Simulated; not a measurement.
# Bands of SiS₂ along high-symmetry lines

A single layer of SiS₂ with a hexagonal cell, 2.6 Å from its lowest to its highest nuclei, with a = 3.301 Å in the plane. The plot shows bands calculated with the PBE functional (a plane-wave cutoff of 420 eV and 9 × 9 × 1 k-points). Zero is the top of the valence band.

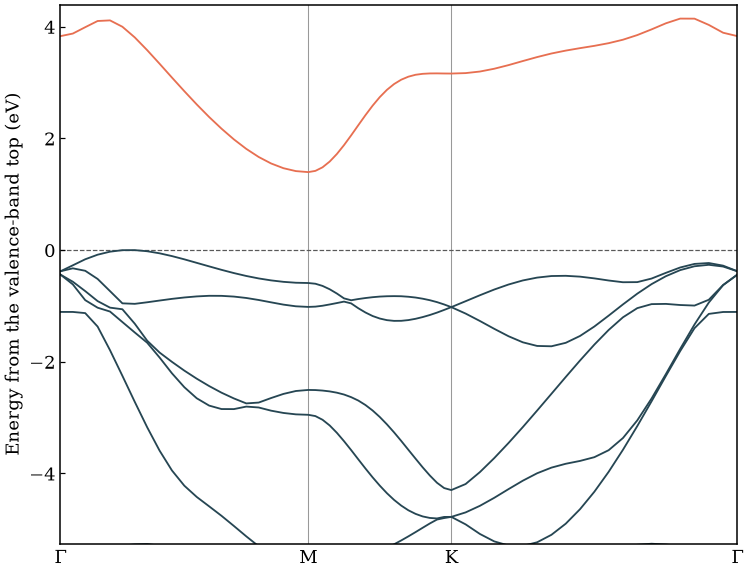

Along this path the valence-band top lies between Γ and M (about 30 % of the way from Γ) and the conduction-band bottom at M. That makes an indirect gap of 1.40 eV. Vertical transitions start at 1.99 eV, at M. Gaps from PBE tend to fall short of measured ones, often by a third or more.

| point | highest filled (eV) | lowest empty (eV) | difference (eV) |
| --- | --- | --- | --- |
| Γ | −0.38 | 3.83 | 4.21 |
| M | −0.59 | 1.40 | 1.99 |
| K | −1.02 | 3.16 | 4.18 |

Measured cost: 1 s on 4 threads of Intel Xeon Platinum 8559C (Emerald Rapids), shared host (SCF and bands, PBE, SiS2, 3 atoms, k-mesh 9×9×1, cutoff 420 eV).
